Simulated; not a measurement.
**MgF2 (P4_2/mnm): Be_Mg, q = +1**

How does the lattice of MgF2 (P4_2/mnm) respond to Be_Mg at charge +1, and which states lie at the filling edge? The model is a cell of 72 host atoms with 1 Mg taken out and 1 Be put in.

Program: an electronic-structure code. Level of theory: plane-wave PAW DFT, PBEsol; relaxation and single points of a defect supercell at fixed charge in a uniform background. Results are calculated unless marked as measured.

**1. Starting point**

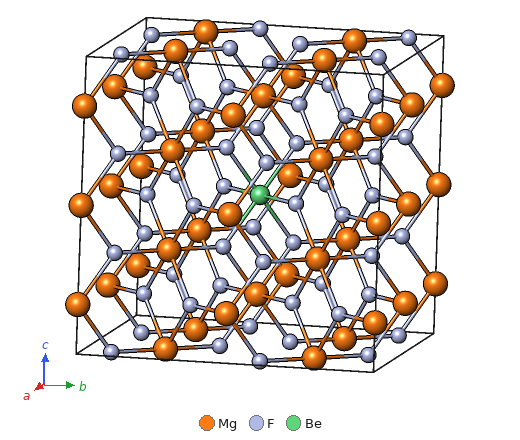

Start, viewed slightly off an axis; magnesium orange, fluorine light blue, beryllium green. Some periodic images of atoms are drawn too.

The cell holds 72 atoms: 23 Mg, 48 F and 1 Be. Cell: a = 9.279 Å, b = 9.279 Å, c = 9.191 Å, α = 90.0°, β = 90.0°, γ = 90.0°. It derives from MgF2 (space group P4_2/mnm). Nearest the centre at fractional (0.500, 0.500, 0.667): Be68 at 0.00 Å, F15 at 1.99 Å, F71 at 1.99 Å, F28 at 2.00 Å, F54 at 2.00 Å, F34 at 2.00 Å, F48 at 2.00 Å, Mg62 at 3.06 Å. The cell carries charge +1.

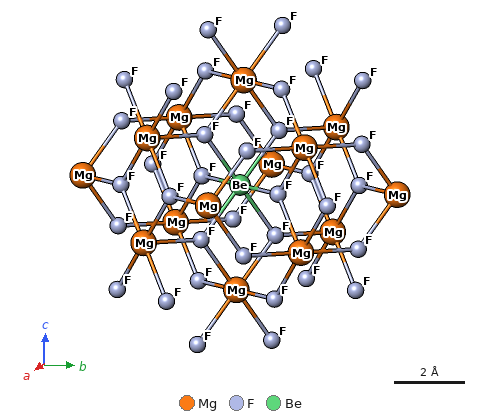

The atoms within 5 Å of the centre.

Coordinates:

```xyz
72
Lattice="9.2787 0.0000 0.0000 0.0000 9.2787 0.0000 0.0000 0.0000 9.1909" Properties=species:S:1:pos:R:3 pbc="T T T"
Mg    2.3197    2.3197    1.5318
Mg    0.0000    0.0000    0.0000
F     3.2315    3.2315    0.0000
F     3.7276    0.9118    1.5318
F     1.4079    1.4079    0.0000
F     0.9118    3.7276    1.5318
Mg    2.3197    2.3197    4.5955
Mg    0.0000    0.0000    3.0636
F     3.2315    3.2315    3.0636
F     3.7276    0.9118    4.5955
F     1.4079    1.4079    3.0636
F     0.9118    3.7276    4.5955
Mg    2.3197    2.3197    7.6591
Mg    0.0000    0.0000    6.1273
F     3.2315    3.2315    6.1273
F     3.7276    0.9118    7.6591
F     1.4079    1.4079    6.1273
F     0.9118    3.7276    7.6591
Mg    2.3197    6.9591    1.5318
Mg    0.0000    4.6394    0.0000
F     3.2315    7.8709    0.0000
F     3.7276    5.5512    1.5318
F     1.4079    6.0472    0.0000
F     0.9118    8.3669    1.5318
Mg    2.3197    6.9591    4.5955
Mg    0.0000    4.6394    3.0636
F     3.2315    7.8709    3.0636
F     3.7276    5.5512    4.5955
F     1.4079    6.0472    3.0636
F     0.9118    8.3669    4.5955
Mg    2.3197    6.9591    7.6591
Mg    0.0000    4.6394    6.1273
F     3.2315    7.8709    6.1273
F     3.7276    5.5512    7.6591
F     1.4079    6.0472    6.1273
F     0.9118    8.3669    7.6591
Mg    6.9591    2.3197    1.5318
Mg    4.6394    0.0000    0.0000
F     7.8709    3.2315    0.0000
F     8.3669    0.9118    1.5318
F     6.0472    1.4079    0.0000
F     5.5512    3.7276    1.5318
Mg    6.9591    2.3197    4.5955
Mg    4.6394    0.0000    3.0636
F     7.8709    3.2315    3.0636
F     8.3669    0.9118    4.5955
F     6.0472    1.4079    3.0636
F     5.5512    3.7276    4.5955
Mg    6.9591    2.3197    7.6591
Mg    4.6394    0.0000    6.1273
F     7.8709    3.2315    6.1273
F     8.3669    0.9118    7.6591
F     6.0472    1.4079    6.1273
F     5.5512    3.7276    7.6591
Mg    6.9591    6.9591    1.5318
Mg    4.6394    4.6394    0.0000
F     7.8709    7.8709    0.0000
F     8.3669    5.5512    1.5318
F     6.0472    6.0472    0.0000
F     5.5512    8.3669    1.5318
Mg    6.9591    6.9591    4.5955
Mg    4.6394    4.6394    3.0636
F     7.8709    7.8709    3.0636
F     8.3669    5.5512    4.5955
F     6.0472    6.0472    3.0636
F     5.5512    8.3669    4.5955
Mg    6.9591    6.9591    7.6591
Be    4.6394    4.6394    6.1273
F     7.8709    7.8709    6.1273
F     8.3669    5.5512    7.6591
F     6.0472    6.0472    6.1273
F     5.5512    8.3669    7.6591
```

The host's dielectric constants go in as inputs: (2.03, 2.03, 2.06) for the electrons alone, (5.73, 5.73, 4.84) with the ions, from a response run on this crystal (DFPT, PBEsol) at that run's own cell.

The cell's shortest repeat is 9.2 Å.

The run is spin-polarised, with the moment locked to 1 μB.

**2. Relaxing the atoms, PBEsol**

Random displacements of about 0.05 Å break the site symmetry at the start, so that the relaxation can reach a distorted minimum if there is one. Forces are taken at one point at (¼, ¼, ¼). The cell holds 1 electron fewer than the neutral one, with a uniform background that keeps it neutral on the whole. The electron count is odd, so at least one spin is unpaired; this run locks the moment at 1 μB.

File qp1_M1.relax/input.yaml:

```yaml
crystal:
  lattice:
    - [4.63936861, 0.0, 0.0]
    - [0.0, 4.63936861, 0.0]
    - [0.0, 0.0, 3.06364118]
  atoms:
    - { symbol: Mg, position: [0.5, 0.5, 0.5] }
    - { symbol: Mg, position: [0.0, 0.0, 0.0] }
    - { symbol: F, position: [0.69653738, 0.69653738, 0.0] }
    - { symbol: F, position: [0.80346262, 0.19653738, 0.5] }
    - { symbol: F, position: [0.30346262, 0.30346262, 0.0] }
    - { symbol: F, position: [0.19653738, 0.80346262, 0.5] }
  supercell: [2, 2, 3]
  defects: [{ substitution: { at: 67, symbol: Be } }]
total_charge: 1
basis:
  ecutwfc: 420
  xc_grid: 2
hamiltonian:
  xc: pbesol
  pseudopotentials: { kind: paw, paw: { folder: soft_1 }, xc_functional: pbe }
kpoints:
  mp_grid: { grid: [1, 1, 1], shift: [0.25, 0.25, 0.25] }
magnetization:
  spin_polarized: true
  initial_magnetization: 1
  spin_locking: { lock_magnetization: hard }
scf:
  occupations: { method: fixed }
  max_iter: 60
output:
  forces: true
  charged_corrections: { epsilon: [2.03, 2.03, 2.06], static_epsilon: [5.73, 5.73, 4.84] }
relax:
  f_tol: 0.02
  max_steps: 80
  random_displacement: { amplitude: 0.05, seed: 3489 }
checkpoint:
  write: "../qp1_M1.relax.run"
  compress: false
  write_wavefunctions: true
  write_every: 100000
```

Command:

```sh
$ dft run input.yaml --threads 4 --pin off --max-ram 7536MiB --backend cpu --events-out ev --progress --plain --runs-dir out
```

Numbers of over 12 decimals in the logs are rounded to 6 here.

The log of the run:

```text
[... repeated set-up lines and file paths are left out, and long positions are rounded to six places ...]
Engine: dft, aarch64-unknown-linux-gnu
Pseudopotentials: kind: paw
Pseudopotential: Mg, paw, valence charge 10, recommended cutoff 420 eV (normal), soft_1/Mg.paw
Pseudopotential: F, paw, valence charge 7, recommended cutoff 420 eV (normal), soft_1/F.paw
Pseudopotential: Be, paw, valence charge 2, recommended cutoff 420 eV (normal), soft_1/Be.paw
Functional definition: PBEsol
  exchange = pbesol_x
  correlation = pbesol_c
Crystal: 72 atoms, lattice volume = 791.292 Å³
Basis set: ecut = 420 eV, 15483 PW (Γ), exchange–correlation on 128×128×128 points (8 copies of the dense FFT grid, shifted against one another)
Bands: 356, of which v1, the nominal top of the filled ones, is band 284 counted from 1 (283 counted from 0)
Symmetry: 1 space group operations
k-points: 1
Non-local potential: Mg, projectors of the file, l = 0: 3, l = 1: 2, l = 2: 1
Non-local potential: F, projectors of the file, l = 0: 2, l = 1: 2, l = 2: 1
Non-local potential: Be, projectors of the file, l = 0: 2, l = 1: 2, l = 2: 1
PAW form: soft (Blöchl's): semilocal exchange-correlation on the pseudo side does not see the compensation charge
PAW frozen core: Mg, regenerated for the run's functional, and the local potential with it (the file was generated under x = pbe(κ = 0.804, μ = 0.219515), c = pbe(β = 0.066725))
PAW frozen core: F, regenerated for the run's functional, and the local potential with it (the file was generated under x = pbe(κ = 0.804, μ = 0.219515), c = pbe(β = 0.066725))
PAW frozen core: Be, regenerated for the run's functional, and the local potential with it (the file was generated under x = pbe(κ = 0.804, μ = 0.219515), c = pbe(β = 0.066725))
PAW one-centre angular grid: Mg, 110 points (default); XC on 64 Gauss nodes
PAW one-centre angular grid: F, 110 points (default); XC on 64 Gauss nodes
PAW one-centre angular grid: Be, 110 points (default); XC on 64 Gauss nodes
Initial density: superposition of atomic densities (chi_scale 0.1, normalization cell, long waves kept (reshape's long-wave potential 0.43 eV rms))
Starting moments: Σ|m| = 1 μB on 72 of 72 sites
Initial wavefunctions: pseudopotential atomic-orbital guess
Functional: x = pbesol(κ = 0.804, μ = 0.123457), c = pbesol(β = 0.046)
SCF iter   1: F=—  HF=-82636.447633 eV  |F-HF|=—  |Δ(HF+E_count)|=         —  Δρ=6.15e-2 (↑5.65e-2 ↓6.15e-2)  dr2=8.24e1  dr2_m=5.04e-1  M=1.000 μB ∫|m|=1.073 μB  β_m=0.30  ethr=3.10e-3  ⟨swp⟩=5.0  Hψ=2106  notcnv=0  defer=138
preconditioner: auto → Resta (q_TF=auto, 2.581 Å⁻¹)  ε∞=3.0  [insulator: Δε(μ)=0.205 eV  Ē_g=18.265 eV  n_scr=250 (ndim 8)  ℏωp=25.8 eV  f_vac=0.004  ε∞_Penn≈3.0]
spin=Collinear: Resta preconditioning applied to the charge; magnetization (m = ρ↑ − ρ↓) channel mixes plain (no charge-response kernel on spin).
SCF iter   2: F=—  HF=-82618.231608 eV  |F-HF|=—  |Δ(HF+E_count)|=    1.82e1  Δρ=3.84e-2 (↑3.42e-2 ↓3.84e-2)  dr2=3.59e1  dr2_m=3.68e-1  M=1.000 μB ∫|m|=1.071 μB  β_m=0.50  ethr=3.10e-3  ⟨swp⟩=2.0  Hψ=1288  notcnv=0  defer=136
SCF iter   3: F=—  HF=-82611.185941 eV  |F-HF|=—  |Δ(HF+E_count)|=    7.05e0  Δρ=4.29e-2 (↑1.61e-2 ↓4.29e-2)  dr2=2.32e1  dr2_m=1.96e0  M=1.000 μB ∫|m|=1.169 μB  β_m=0.45  ethr=3.10e-3  ⟨swp⟩=3.0  Hψ=1292  notcnv=0  defer=141
SCF iter   4: F=—  HF=-82608.186850 eV  |F-HF|=—  |Δ(HF+E_count)|=    3.00e0  Δρ=1.97e-2 (↑6.87e-3 ↓1.97e-2)  dr2=4.52e0  dr2_m=5.60e-1  M=1.000 μB ∫|m|=1.145 μB  β_m=0.49  ethr=3.10e-3  ⟨swp⟩=2.5  Hψ=1151  notcnv=0  defer=137
SCF iter   5: F=—  HF=-82607.683568 eV  |F-HF|=—  |Δ(HF+E_count)|=   5.03e-1  Δρ=1.23e-2 (↑6.28e-3 ↓1.23e-2)  dr2=1.84e0  dr2_m=2.24e-1  M=1.000 μB ∫|m|=1.125 μB  β_m=0.50  ethr=7.97e-4  ⟨swp⟩=2.0  Hψ=1147  notcnv=0  defer=139
SCF iter   6: F=—  HF=-82607.421563 eV  |F-HF|=—  |Δ(HF+E_count)|=   2.62e-1  Δρ=6.96e-3 (↑3.93e-3 ↓6.96e-3)  dr2=6.52e-1  dr2_m=7.35e-2  M=1.000 μB ∫|m|=1.106 μB  β_m=0.51  ethr=3.25e-4  ⟨swp⟩=2.0  Hψ=1063  notcnv=0  defer=141
SCF iter   7: F=—  HF=-82607.356104 eV  |F-HF|=—  |Δ(HF+E_count)|=   6.55e-2  Δρ=3.75e-3 (↑1.81e-3 ↓3.75e-3)  dr2=1.90e-1  dr2_m=2.13e-2  M=1.000 μB ∫|m|=1.093 μB  β_m=0.51  ethr=1.15e-4  ⟨swp⟩=3.0  Hψ=880  notcnv=0  defer=141
SCF iter   8: F=—  HF=-82607.340885 eV  |F-HF|=—  |Δ(HF+E_count)|=   1.52e-2  Δρ=1.73e-3 (↑8.41e-4 ↓1.73e-3)  dr2=4.31e-2  dr2_m=4.04e-3  M=1.000 μB ∫|m|=1.089 μB  β_m=0.50  ethr=3.34e-5  ⟨swp⟩=3.0  Hψ=878  notcnv=0  defer=141
SCF iter   9: F=—  HF=-82607.339314 eV  |F-HF|=—  |Δ(HF+E_count)|=   1.57e-3  Δρ=9.42e-4 (↑4.62e-4 ↓9.42e-4)  dr2=1.27e-2  dr2_m=1.24e-3  M=1.000 μB ∫|m|=1.089 μB  β_m=0.51  ethr=7.61e-6  ⟨swp⟩=3.0  Hψ=890  notcnv=0  defer=141
SCF iter  10: F=—  HF=-82607.339949 eV  |F-HF|=—  |Δ(HF+E_count)|=   6.35e-4  Δρ=4.60e-4 (↑2.20e-4 ↓4.60e-4)  dr2=2.76e-3  dr2_m=2.76e-4  M=1.000 μB ∫|m|=1.089 μB  β_m=0.54  ethr=2.24e-6  ⟨swp⟩=3.5  Hψ=964  notcnv=0  defer=141
SCF iter  11: F=—  HF=-82607.342342 eV  |F-HF|=—  |Δ(HF+E_count)|=   2.39e-3  Δρ=2.84e-4 (↑1.23e-4 ↓2.84e-4)  dr2=1.09e-3  dr2_m=9.12e-5  M=1.000 μB ∫|m|=1.090 μB  β_m=0.50  ethr=4.87e-7  ⟨swp⟩=2.0  Hψ=1011  notcnv=0  defer=141
SCF iter  12: F=—  HF=-82607.342430 eV  |F-HF|=—  |Δ(HF+E_count)|=   8.74e-5  Δρ=1.08e-4 (↑5.95e-5 ↓1.08e-4)  dr2=1.61e-4  dr2_m=1.48e-5  M=1.000 μB ∫|m|=1.090 μB  β_m=0.49  ethr=1.92e-7  ⟨swp⟩=2.0  Hψ=873  notcnv=0  defer=141
SCF iter  13: F=—  HF=-82607.342469 eV  |F-HF|=—  |Δ(HF+E_count)|=   3.93e-5  Δρ=5.32e-5 (↑2.94e-5 ↓5.32e-5)  dr2=3.44e-5  dr2_m=4.71e-6  M=1.000 μB ∫|m|=1.090 μB  β_m=0.52  ethr=2.83e-8  ⟨swp⟩=2.0  Hψ=879  notcnv=0  defer=141
SCF iter  14: F=—  HF=-82607.342487 eV  |F-HF|=—  |Δ(HF+E_count)|=   1.80e-5  Δρ=2.72e-5 (↑1.57e-5 ↓2.72e-5)  dr2=9.27e-6  dr2_m=8.86e-7  M=1.000 μB ∫|m|=1.090 μB  β_m=0.48  ethr=1.76e-9  ⟨swp⟩=2.0  Hψ=1917  notcnv=0
SCF iter  15: F=—  HF=-82607.342490 eV  |F-HF|=—  |Δ(HF+E_count)|=   2.50e-6  Δρ=1.18e-5 (↑6.91e-6 ↓1.18e-5)  dr2=1.61e-6  dr2_m=2.14e-7  M=1.000 μB ∫|m|=1.090 μB  β_m=0.56  ethr=1.64e-9  ⟨swp⟩=3.0  Hψ=1569  notcnv=0
SCF iter  16: F=—  HF=-82607.342491 eV  |F-HF|=—  |Δ(HF+E_count)|=   1.01e-6  Δρ=1.11e-5 (↑3.52e-6 ↓1.11e-5)  dr2=1.42e-6  dr2_m=1.64e-7  M=1.000 μB ∫|m|=1.090 μB  β_m=0.48  ethr=2.84e-10  ⟨swp⟩=2.0  Hψ=1287  notcnv=0
SCF iter  17: F=-82607.342490 eV  HF=-82607.342491 eV  |F-HF|=1.55e-7  |Δ(HF+E_count)|=   2.42e-8  Δρ=6.07e-6 (↑2.41e-6 ↓6.07e-6)  dr2=3.95e-7  dr2_m=5.48e-8  M=1.000 μB ∫|m|=1.090 μB  ethr=2.50e-10  ⟨swp⟩=2.0  Hψ=1103  notcnv=0
SCF 1 converged in 17 iterations: F = -82607.342490 eV  dr2 = 3.95e-7
[...]
relax step  16: F+E_penalty+E_count = -82609.02469374 eV  Δ(F+E_penalty+E_count) = -4.697e-5 eV  max|allowed force component| = 1.493e-2 eV/Å  Δτ_max = 0.0128 Å  (9 SCF iters, accepted)
relax step  17: F+E_penalty+E_count = -82609.02474090 eV  Δ(F+E_penalty+E_count) = -4.716e-5 eV  max|allowed force component| = 1.651e-2 eV/Å  Δτ_max = 0.0096 Å  (9 SCF iters, accepted)
relax step  18: F+E_penalty+E_count = -82608.98826741 eV  Δ(F+E_penalty+E_count) = +3.647e-2 eV  max|allowed force component| = 5.484e-1 eV/Å  Δτ_max = 0.1967 Å  (14 SCF iters, rejected (line search))
relax step  19: F+E_penalty+E_count = -82609.02482940 eV  Δ(F+E_penalty+E_count) = -8.850e-5 eV  max|allowed force component| = 1.670e-2 eV/Å  Δτ_max = 0.0027 Å  (14 SCF iters, accepted)
relax step  20: F+E_penalty+E_count = -82609.02518576 eV  Δ(F+E_penalty+E_count) = -3.564e-4 eV  max|allowed force component| = 2.422e-2 eV/Å  Δτ_max = 0.0176 Å  (10 SCF iters, accepted)
relax step  21: F+E_penalty+E_count = -82609.02654520 eV  Δ(F+E_penalty+E_count) = -1.359e-3 eV  max|allowed force component| = 2.525e-2 eV/Å  Δτ_max = 0.0483 Å  (10 SCF iters, dr2 threshold 5.87e-7 eV, accepted)
relax step  22: F+E_penalty+E_count = -82609.02821463 eV  Δ(F+E_penalty+E_count) = -1.669e-3 eV  max|allowed force component| = 1.476e-2 eV/Å  Δτ_max = 0.0550 Å  (11 SCF iters, dr2 threshold 6.37e-7 eV, accepted)
iter 1 solved again at ethr=1.21e-12 eV; its pass at ethr=3.10e-3 eV (dr2=6.85e-9 eV) is discarded
SCF iter   1: F=—  HF=-82609.028215 eV  |F-HF|=—  |Δ(HF+E_count)|=         —  Δρ=9.20e-7 (↑3.46e-7 ↓9.20e-7)  dr2=6.69e-9  dr2_m=1.39e-9  M=1.000 μB ∫|m|=1.090 μB  β_m=0.30  ethr=1.21e-12  ⟨swp⟩=2.0  Hψ=2192  notcnv=0  defer=136
iter 2 did not close the SCF: its close was put off for a magnetic moment that had not settled (scf_convergence_deferred on its scf_iter line)
SCF iter   2: F=-82609.028215 eV  HF=-82609.028215 eV  |F-HF|=8.44e-9  |Δ(HF+E_count)|=   1.47e-9  Δρ=1.03e-6 (↑3.14e-7 ↓1.03e-6)  dr2=1.24e-8  dr2_m=1.45e-9  M=1.000 μB ∫|m|=1.090 μB  β_m=0.25  ethr=1.18e-12  ⟨swp⟩=2.0  Hψ=1268  notcnv=0
iter 3 did not close the SCF: its close was put off for a magnetic moment that had not settled (scf_convergence_deferred on its scf_iter line)
SCF iter   3: F=-82609.028215 eV  HF=-82609.028215 eV  |F-HF|=3.35e-10  |Δ(HF+E_count)|=  2.47e-10  Δρ=6.13e-7 (↑2.37e-7 ↓6.13e-7)  dr2=3.27e-9  dr2_m=6.38e-10  M=1.000 μB ∫|m|=1.090 μB  β_m=0.27  ethr=1.18e-12  ⟨swp⟩=1.0  Hψ=1576  notcnv=0
SCF iter   4: F=-82609.028215 eV  HF=-82609.028215 eV  |F-HF|=3.93e-10  |Δ(HF+E_count)|=  9.02e-10  Δρ=2.59e-7 (↑1.39e-7 ↓2.59e-7)  dr2=7.36e-10  dr2_m=9.85e-11  M=1.000 μB ∫|m|=1.090 μB  ethr=1.00e-12  ⟨swp⟩=1.0  Hψ=1296  notcnv=0
SCF 23 converged in 4 iterations: F = -82609.028215 eV  dr2 = 7.36e-10
relax step  23: F+E_penalty+E_count = -82609.02821464 eV  Δ(F+E_penalty+E_count) = -3.565e-9 eV  max|allowed force component| = 1.478e-2 eV/Å  Δτ_max = 0.0000 Å  (4 SCF iters, accepted)
NSCF: frozen V_eff on 1 k-points
the band table was solved once a step of the walk had ended and its energy, with any forces and stress, was formed, with the checks that follow a solve (2957 applications of the Hamiltonian). They found nothing against the state; [...]
SCF converged after 4 iterations
Magnetization: 1.0000 μB (284.0000 up, 283.0000 down)
Absolute magnetization: 1.0909 μB (∫|ρ↑−ρ↓|, with the PAW one-centre terms)
Spin contamination: 0.0003 ħ² per cell (⟨S²⟩ above its minimum at these occupations)
Per-site moments (μB) at R_I (Å): [(-0.000144764, 0.821762), (-0.000171259, 0.824432), (0.011598, 0.814786), [... 69 left out ...]
Free energy (F): -82609.028215 eV
Harris-Foulkes:  -82609.028215 eV  (|F-HF|=3.93e-10)
Internal energy: -82609.028215 eV  (E = F + TS)
E sigma→0 (E₀):  -82609.028215 eV
Fermi energy:    1.931403 (↑ 1.931403, ↓ 1.865005) eV
--- Per-component energies (eV) ---
  E_band       = -9625.470753
  E_kinetic    = 11169.826157
  E_local      = -64914.677748  (includes V_loc(G=0)·N_el)
  E_nonlocal   = 8692.965851
  E_hartree    = 22713.280202
  E_xc         = -4286.748394
  E_vxc        = -5531.073577  (∫ρ·V_xc dr)
  E_paw        = -16238.360956  (= ΣΔE_a)
  E_vpaw       = -4469.102979  (= ΣTr[D̂ρ^β])
  E_aug_tail   = 0.031599  (compensation charges beyond the density's cutoff)
  E_ewald      = -39748.745539
  E_core_change = 3.400612  (= ΣΔE_core)
  E_smearing   = -0.000000  (= −TS)
  E_closure    = 0.000000  (closes the sum)
  E_deformation_potential = 12.699520  (in the stress; not in F)
  Σ components = -82609.028215   (vs F -82609.028215, Δ=0.00e0)
--- Forces (eV/Å), atoms counted from 1 ---
  atom   1  Mg    -0.00075131    -0.00226660     0.00111746
  atom   2  Mg     0.00017620     0.00008715     0.00085546
  [... 12 atoms left out ...]
  atom  15  F     -0.01346106    -0.01428585     0.00165765
  [... 12 atoms left out ...]
  atom  28  F     -0.00083879    -0.00387782     0.00078342
  [... 5 atoms left out ...]
  atom  34  F     -0.00039984    -0.00440123     0.00115550
  atom  35  F     -0.00352875    -0.00544267     0.00038697
  [... 12 atoms left out ...]
  atom  48  F     -0.00441116    -0.00078065     0.00057515
  [... 5 atoms left out ...]
  atom  54  F     -0.00573420    -0.00106611     0.00117745
  [... 1 atom left out ...]
  atom  56  Mg     0.00156418     0.00109500    -0.00925570
  [... 5 atoms left out ...]
  atom  62  Mg    -0.00019548     0.00020671     0.00708980
  [... 5 atoms left out ...]
  atom  68  Be     0.00066759    -0.00112098    -0.00163457
  [... 2 atoms left out ...]
  atom  71  F     -0.00449444    -0.00212521    -0.00040461
  [... 1 atom left out ...]
  max |Σ_I F_I| component: 8.58e-6 eV/Å
--- Charged-cell corrections in eV (Makov–Payne, q = +1.000 e, ε = [5.730, 5.730, 4.840]) ---
  F (periodic)     = -82609.028215  (uncorrected; the corrections below are reported, never added to it)
  E_corr1          = +0.406973  (monopole, q²α_M/2ε̄L, of the cell on which ε is isotropic)
  F Makov-Payne    = -82608.621242  (F + E_corr1; no measured alignment; for a localised charge, not one spread in a band: unchecked)
  no potential alignment in this run, which stands beside a crystal: run the host's input off dft write-host-input, and read the two finished runs by dft place-levels (neither reads a slab, a wire or a sheet, whose cell leaves a vacuum)
--- Band table (eV) ---
  k-point 0 ↑: bands = ["-68.5386", "-68.5374", "-68.4180", "-68.4164", [... 348 left out ...] "17.5985", "17.6709", "17.7100", "17.7145"]
  k-point 0 ↓: bands = ["-68.5389", "-68.5376", "-68.4182", "-68.4166", [... 348 left out ...] "17.6042", "17.6766", "17.7149", "17.7204"]
--- Relaxed structure (23 steps of the walk, 21 accepted, 0 SCFs on fresh bases) ---
  F+E_penalty+E_count = -82609.02821464 eV   max|allowed force component| = 1.478e-2 eV/Å
  atoms:
    - { symbol: Mg, position: [0.251634, 0.250714, 0.166346] }
    - { symbol: Mg, position: [0.001044, 0.000116, -0.000560] }
    [... 12 atoms left out ...]
    - { symbol: F, position: [0.359897, 0.359007, 0.666421] }
    [... 12 atoms left out ...]
    - { symbol: F, position: [0.408154, 0.589665, 0.522578] }
    [... 5 atoms left out ...]
    - { symbol: F, position: [0.408285, 0.589864, 0.810142] }
    - { symbol: F, position: [0.150699, 0.652664, 0.666372] }
    [... 12 atoms left out ...]
    - { symbol: F, position: [0.590593, 0.407206, 0.522526] }
    [... 5 atoms left out ...]
    - { symbol: F, position: [0.590818, 0.407385, 0.810183] }
    [... 1 atom left out ...]
    - { symbol: Mg, position: [0.501363, 0.500428, -0.006221] }
    [... 5 atoms left out ...]
    - { symbol: Mg, position: [0.501348, 0.500390, 0.338916] }
    [... 5 atoms left out ...]
    - { symbol: Be, position: [0.487516, 0.486771, 0.666094] }
    [... 2 atoms left out ...]
    - { symbol: F, position: [0.647241, 0.646243, 0.666275] }
    [... 1 atom left out ...]
```

The job ended after 11 min (4 threads of Arm Neoverse V2, shared host; peak memory 3.1 GiB; 43 min of CPU time).

(Part 1 of 2 ends here.)

[Logs are printed without paths, hosts, clocks, repeated set-up lines and the standing remarks that a program may print on its own settings, such as how far it seeks lower states.]

[Hosts, paths, dates, database ids (printed as entryN), source tags and the programs' standing remarks are cut or masked in the printed files.]

[A defect's name tells the site on which it was built; relaxed atoms can leave that site.]

[For some hosts the program warned that the k-mesh of the response run may be too coarse for force constants and the static dielectric constant; such warnings are not shown here.]
